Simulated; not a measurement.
# TiRh3: single-point calculation

- system: TiRh3 (Pm-3m, 4 atoms in the cell)
- method: DFT PBE, scalar-relativistic, plane waves, PAW, no spin polarisation

The structure derives from an entry of the Crystallography Open Database. It belongs to a series of runs on one base structure; here: bands on a fine mesh, Fermi surface. Figures and captions count atoms from 1; the log counts them from 0 in places.

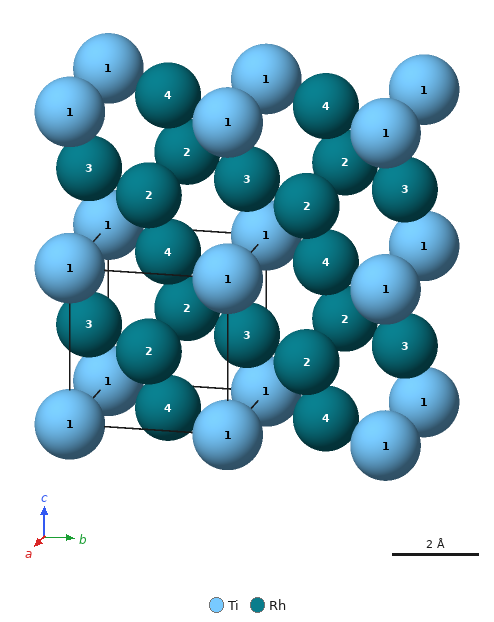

The structure (spheres-only view of the cell of the calculation, repeated 1 × 2 × 2, seen slightly off an axis; atoms are numbered from 1 in the order of the input). An atom can appear more than once, as a periodic image.

## Input
```yaml
crystal:
  lattice:
    - [3.8220007246, 0.0, 0.0]
    - [0.0, 3.8220007246, 0.0]
    - [0.0, 0.0, 3.8220007246]
  atoms:
    - { symbol: Ti, position: [0.0, 0.0, 0.0] }
    - { symbol: Rh, position: [0.0, 0.5, 0.5] }
    - { symbol: Rh, position: [0.5, 0.0, 0.5] }
    - { symbol: Rh, position: [0.5, 0.5, 0.0] }
basis:
  ecutwfc: 420
  ecutrho_ratio: 4
kpoints:
  mp_grid: { grid: [10, 10, 10] }
hamiltonian:
  xc: pbe
scf:
  occupations: { method: gaussian, width: 0.05 }
output:
  forces: true
  stress: true
  eigenvalues: true
  eigenstates:
    nscf_kmesh: { grid: [12, 12, 12] }
    de_dk: true
    e_range: [-2.5, 2.5]
  write_density: true
  write_potential: true
  elf: true
  volumetric_format: npy
```

Run on 4 threads of Intel Xeon (Granite Rapids), 32 GiB of memory available, shared host.

Launch command:
```bash
dft run input.yaml --threads 4 --pin off --max-ram 9216MiB --backend cpu --events-out ev --progress --plain --runs-dir out
```

## The program's output
```
Engine: dft, x86_64-unknown-linux-gnu
Pseudopotentials: kind: paw
Pseudopotential: Ti, paw, valence charge 12, recommended cutoff 420 eV (normal), Ti.paw
Pseudopotential: Rh, paw, valence charge 17, recommended cutoff 420 eV (normal), Rh.paw
Functional definition: PBE
  parameter kappa = 0.804
  parameter beta = 0.06672455060314922
  exchange = pbe_x(kappa = kappa, mu = beta*pi^2/3)
  correlation = pbe_c(beta = beta)
Crystal: 4 atoms, lattice volume = 55.831 Å³
Basis set: ecut = 420 eV, 1045 PW (Γ), exchange–correlation on 54×54×54 points (8 copies of the dense FFT grid, shifted against one another)
Bands: 38, of which v1, the nominal top of the filled ones, is band 32 counted from 1 (31 counted from 0)
Symmetry: 48 space group operations
Space group: Pm-3m (ITA 221), of the structure as read, at distance tolerance 3.8e-5 Å
k-points: 56 of 1000
Non-local potential: Ti, projectors of the file, l = 0: 3, l = 1: 2, l = 2: 3, l = 3: 1
Non-local potential: Rh, projectors of the file, l = 0: 3, l = 1: 2, l = 2: 2, l = 3: 1
PAW form: soft (Blöchl's): semilocal exchange-correlation on the pseudo side does not see the compensation charge
PAW one-centre angular grid: Ti, 590 points (default); XC on 64 Gauss nodes
PAW one-centre angular grid: Rh, 590 points (default); XC on 64 Gauss nodes
Initial density: superposition of atomic densities (neutral atoms: chi_scale 0, normalization atom), corrected by the library's trained network
Initial wavefunctions: pseudopotential atomic-orbital guess
Functional: x = pbe(κ = 0.804, μ = 0.2195149727645171), c = pbe(β = 0.06672455060314922)
SCF iter   1: F=—  HF=-21710.833111 eV  |F-HF|=—  |Δ(HF+E_count)|=         —  Δρ=9.57e-3  dr2=3.71e-2  ethr=1.77e-3  ⟨swp⟩=4.8  Hψ=6524  notcnv=0
preconditioner: auto → Kerker (q_TF=auto, 2.784 Å⁻¹)  [metal: Δε(μ)=0.024 eV  Ē_g=4.614 eV  σ=0.050 eV  W_gap=0.26  n_scr=18 (ndim 8)  ℏωp=27.7 eV  f_vac=0.000  D(μ)=3.84/eV (n_scr^D=32)]
SCF iter   2: F=—  HF=-21710.833738 eV  |F-HF|=—  |Δ(HF+E_count)|=   6.28e-4  Δρ=5.11e-3  dr2=1.18e-2  ethr=5.90e-5  ⟨swp⟩=1.8  Hψ=2721  notcnv=0  defer=35
SCF iter   3: F=—  HF=-21710.832718 eV  |F-HF|=—  |Δ(HF+E_count)|=   1.02e-3  Δρ=5.04e-4  dr2=1.10e-4  ethr=1.88e-5  ⟨swp⟩=1.9  Hψ=2227  notcnv=0  defer=35
SCF iter   4: F=—  HF=-21710.832718 eV  |F-HF|=—  |Δ(HF+E_count)|=   7.76e-7  Δρ=1.70e-4  dr2=1.28e-5  ethr=1.74e-7  ⟨swp⟩=2.1  Hψ=2962  notcnv=0  defer=35
SCF iter   5: F=—  HF=-21710.832645 eV  |F-HF|=—  |Δ(HF+E_count)|=   7.36e-5  Δρ=4.36e-5  dr2=6.53e-7  ethr=2.04e-8  ⟨swp⟩=2.3  Hψ=3149  notcnv=0  defer=35
SCF iter   6: F=—  HF=-21710.832646 eV  |F-HF|=—  |Δ(HF+E_count)|=   1.36e-6  Δρ=1.06e-5  dr2=4.71e-8  ethr=1.04e-9  ⟨swp⟩=1.0  Hψ=2044  notcnv=0  defer=35
SCF iter   7: F=—  HF=-21710.832646 eV  |F-HF|=—  |Δ(HF+E_count)|=  8.40e-10  Δρ=2.54e-6  dr2=2.46e-9  ethr=7.47e-11  ⟨swp⟩=2.3  Hψ=2599  notcnv=0  defer=35
SCF iter   8: F=—  HF=-21710.832646 eV  |F-HF|=—  |Δ(HF+E_count)|=  1.53e-10  Δρ=8.61e-7  dr2=2.39e-10  ethr=3.91e-12  ⟨swp⟩=2.1  Hψ=2902  notcnv=0  defer=35
SCF iter   9: F=—  HF=-21710.832646 eV  |F-HF|=—  |Δ(HF+E_count)|=  3.27e-11  Δρ=1.91e-7  dr2=1.75e-11  ethr=1.00e-12  ⟨swp⟩=2.2  Hψ=2784  notcnv=0  defer=35
SCF iter  10: F=-21710.832646 eV  HF=-21710.832646 eV  |F-HF|=0.00e0  |Δ(HF+E_count)|=    0.00e0  Δρ=2.96e-8  dr2=4.39e-13  ethr=1.00e-12  ⟨swp⟩=7.5  Hψ=8452  notcnv=0
SCF 1 converged in 10 iterations: F = -21710.832646 eV  dr2 = 4.39e-13
  greatest PAW one-centre occupation: 1.000 electrons in one spin orbital (limit 2), on the Rh atom at site 1 (counted from 0), in its partial waves of l = 0
```

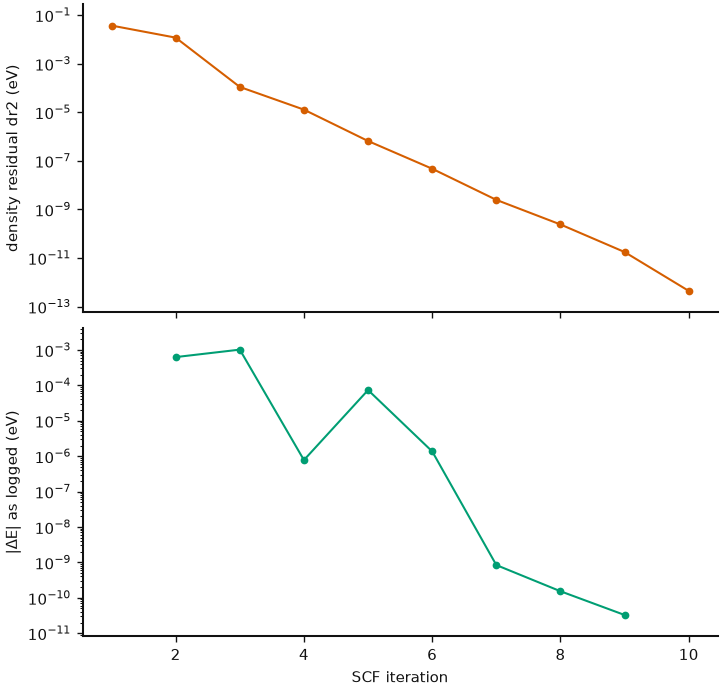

Convergence of the self-consistent field: density residual dr2 and size of the energy change against the SCF iteration. The residual falls at every step.

```
NSCF: frozen V_eff on 84 k-points
SCF converged after 10 iterations
Free energy (F): -21710.832646 eV
Harris-Foulkes:  -21710.832646 eV  (|F-HF|=0.00e0)
Internal energy: -21710.827516 eV  (E = F + TS)
E sigma→0 (E₀):  -21710.830081 eV
Entropy (-TS):   -0.005131 eV (-1.283 meV/atom)
Fermi energy:    20.519432 eV
--- Per-component energies (eV) ---
  E_band       = -407.023494
  E_kinetic    = 1996.738319
  E_local      = -5579.345988  (includes V_loc(G=0)·N_el)
  E_nonlocal   = 1069.746464
  E_hartree    = 2025.450709
  E_xc         = -766.000709
  E_vxc        = -961.472745  (∫ρ·V_xc dr)
  E_paw        = -11807.825571  (= ΣΔE_a)
  E_vpaw       = -983.593679  (= ΣTr[D̂ρ^β])
  E_aug_tail   = 0.002721  (compensation charges beyond the density's cutoff)
  E_ewald      = -8649.593460
  E_smearing   = -0.005131  (= −TS)
  E_closure    = -0.000000  (closes the sum)
  Σ components = -21710.832646   (vs F -21710.832646, Δ=0.00e0)
--- Forces (eV/Å), atoms counted from 1 ---
  atom   1  Ti    -0.00000000     0.00000000    -0.00000000
  atom   2  Rh     0.00000000    -0.00000000    -0.00000000
  atom   3  Rh     0.00000000    -0.00000000     0.00000000
  atom   4  Rh     0.00000000     0.00000000     0.00000000
  max |Σ_I F_I| component: 2.05e-28 eV/Å
--- Stress (GPa, compression-positive) ---
        4.953044       0.000000       0.000000
        0.000000       4.953044       0.000000
        0.000000       0.000000       4.953044
  P = ⅓ Tr σ = 4.9530 GPa (49.530 kbar)
--- Band table (eV; the first three rows and the last of 56) ---
  k-point 0: bands = ["-57.8671", "-57.7604", "-57.7604", "-36.3805", "-25.9500", "-25.9500", "-25.9500", "-25.6634", "-25.6634", "-25.6634", "-25.4761", "-25.4761", "-25.4761", "-12.6222", "-12.6222", "-12.6222", "13.2100", "14.7897", "15.1850", "15.1850", "15.4573", "15.4573", "15.4573", "18.4722", "18.4722", "18.4722", "20.3278", "20.3278", "21.3683", "21.8525", "21.8525", "21.8525", "23.2065", "23.2065", "23.8491", "23.8491", "23.8491", "24.1772"]
  k-point 1: bands = ["-57.8648", "-57.7628", "-57.7604", "-36.3806", "-25.9434", "-25.9434", "-25.9391", "-25.6654", "-25.6654", "-25.6642", "-25.4880", "-25.4809", "-25.4809", "-12.6260", "-12.6231", "-12.6231", "13.3426", "14.8751", "15.2476", "15.2884", "15.5082", "15.5407", "15.5407", "18.3908", "18.5183", "18.5183", "20.2238", "20.3460", "21.2631", "21.4152", "21.4152", "21.8528", "23.0138", "23.1371", "23.2891", "23.2891", "23.7731", "23.8448"]
  k-point 2: bands = ["-57.8581", "-57.7694", "-57.7604", "-36.3809", "-25.9246", "-25.9246", "-25.9071", "-25.6719", "-25.6719", "-25.6660", "-25.5225", "-25.4936", "-25.4936", "-12.6360", "-12.6254", "-12.6254", "13.7264", "15.1158", "15.4183", "15.5843", "15.6553", "15.7882", "15.7882", "18.1645", "18.6383", "18.6383", "19.9325", "20.3881", "20.5185", "20.5185", "20.9572", "21.8536", "22.1870", "22.7551", "22.7551", "22.9623", "23.1598", "23.8344"]
  k-point 55: bands = ["-57.7954", "-57.7954", "-57.7954", "-36.3782", "-26.0902", "-25.9171", "-25.9171", "-25.9171", "-25.5021", "-25.5021", "-25.5021", "-25.4865", "-25.4865", "-12.6348", "-12.6348", "-12.6348", "15.1658", "15.2680", "15.2680", "15.2680", "17.7207", "17.7207", "17.7207", "18.4649", "18.4649", "18.4649", "18.9816", "18.9816", "21.4237", "21.4237", "21.4237", "21.5867", "21.6394", "21.6394", "21.6394", "23.0702", "23.0702", "23.0702"]
--- Fermi surface from the table of eigenstates, both spin states counted (twice the sheets' area in a run without spin) ---
  How far the three rows differ hints at the mesh's error and does not bound it.
  reading                E - E_F (eV)   area (Å⁻²)  resistivity times mean free path along x, y, z (Ω·m²), under one mean free path over the surface
  by tetrahedra                0.0235       43.218  7.0738e-16  7.0738e-16  7.0738e-16
  by the states' slopes  not read: the table lacks a row of a band that the level cuts (widen output.eigenstates.e_range, raise output.eigenstates.top_band)
  on every second point        0.0218       39.873  7.6672e-16  7.6672e-16  7.6672e-16
```

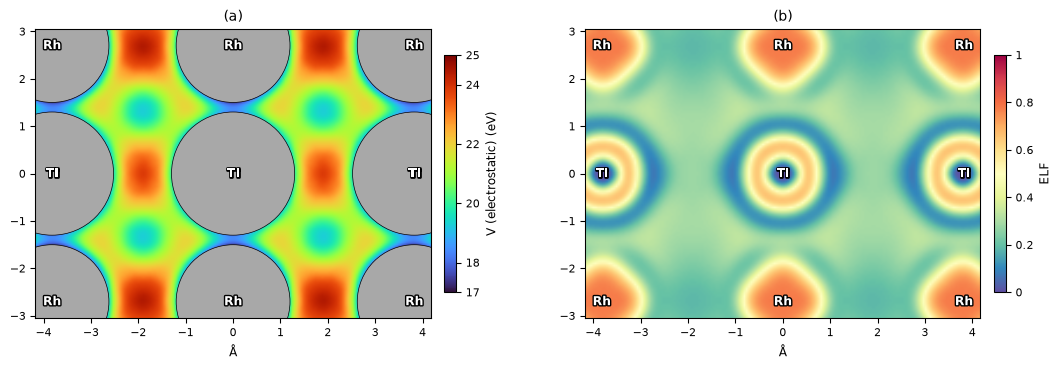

(a) electrostatic potential energy of an electron; (b) electron localisation function on the (101) plane of the conventional cell. Grey discs, where drawn, cover atomic cores. Ti–Rh (2.70 Å): the ELF is about 0.30 at the midpoint; no localised pair between them. The strong features right at Ti and Rh lie inside the PAW spheres (semicore, d or f shells) and say nothing about bonding. Outside the cores the potential energy rises away from the atoms and is highest about 1.9 Å from the nearest atoms; outside the discs it spans about 7 eV, and its zero is arbitrary. Core electrons are frozen (PAW), so the fields are smoothed inside the atomic spheres.

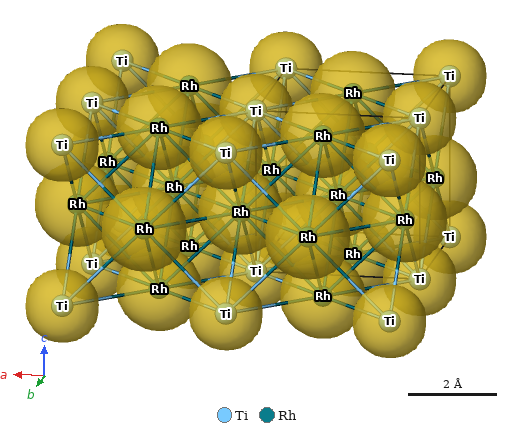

Isosurface of the valence pseudo-density at 0.8 e/Å³ (yellow), seen at an oblique angle. Sticks mark near contacts. The outline is the cell set on symmetry axes. At this value the density breaks into separate islands; it holds about 75 % of the electrons treated as valence (semicore included). It is pinched off along the Ti–Rh (2.70 Å) and Rh–Rh (2.70 Å) contacts. On the grid the lowest density along these lines, outside the cores, is 0.28 e/Å³ (Ti–Rh, 2.70 Å) and 0.37 e/Å³ (Rh–Rh, 2.70 Å).

## Summary

```tsv
quantity	value
outcome	converged
space group (tolerance 0.01 Å)	Pm-3m (221)
electrons treated	63
free energy	−21710.8326 eV
Fermi energy	20.519 eV
gap on the k-point mesh	none (metallic)
pressure	4.95 GPa
largest force (length of the vector)	under 0.001 eV/Å
wall time	2 s (CPU time 7.1 s)
peak memory	0.5 GiB
```
